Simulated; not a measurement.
# AlN: vibrational heat capacity

AlN (space group F4̄3m, No. 216), a = 4.342 Å. The phonons behind the curve were computed with LDA by density-functional perturbation theory on 4 × 4 × 4 wavevectors (a plane-wave cutoff of 420 eV and 8 × 8 × 8 k-points), at the computed lattice constants.

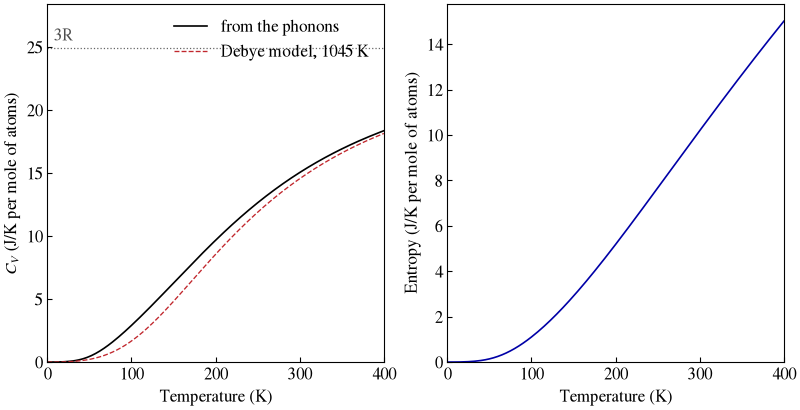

At 300 K the heat capacity is 15.0 J/K per mole of atoms, 60 % of the classical 3R = 24.9. Half of 3R is reached at 247 K. The highest phonon frequency is 902 cm⁻¹, which corresponds to 1297 K: far below that temperature the stiffest modes are hardly excited. The dashed line is a Debye model with 1045 K, taken from the second moment of the spectrum. It departs most near 135 K, where it is 1.5 J/K lower than the sum over the computed modes. The vibrational entropy at 300 K is 10.2 J/K per mole of atoms. All of this is harmonic, at constant volume.

This is not the usual form of AlN, which has the space group P6₃mc.

Run time: 28 s on 4 threads of Arm Neoverse N1, shared host (DFPT phonons, LDA, AlN, 2 atoms, k-mesh 8×8×8, cutoff 420 eV, q-mesh 4×4×4).
